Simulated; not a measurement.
# LaCrGe₃: crystal structure

LaCrGe₃, hexagonal, space group P6₃/mmc (No. 194), a = 6.209 Å and c = 5.757 Å. The picture shows the structure after relaxing cell and atoms with PBE.

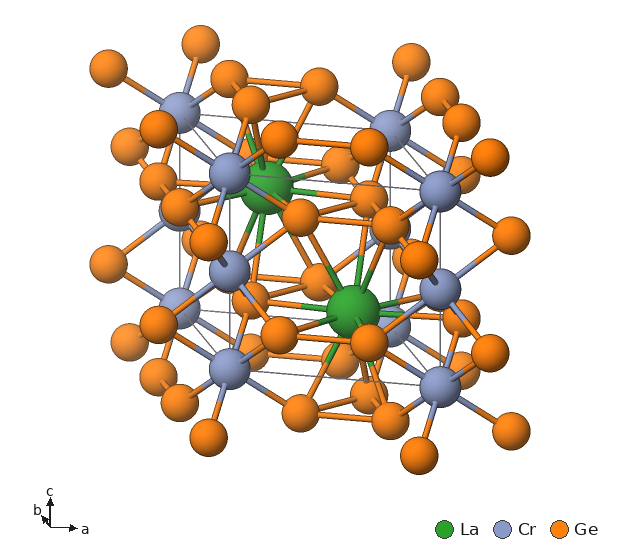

The frame is the conventional cell. Atoms beyond the cell are drawn where they complete the neighbours of those inside.

**By how many Ge atoms is La surrounded, and in which shape?** Twelve Ge, at the corners of a distorted anticuboctahedron, six at 3.12 Å and six at 3.26 Å.

**How many Ge atoms surround each Cr, and how are they arranged?** Six Ge, at the corners of a regular octahedron, 2.51 Å away.

Measured cost: 61 s on 4 threads of Intel Xeon Platinum 8375C at 2.90GHz (Ice Lake), shared host (cell relaxation, PBE, spin-polarised, LaCrGe3, 10 atoms, k-mesh 6×6×6, cutoff 420 eV).
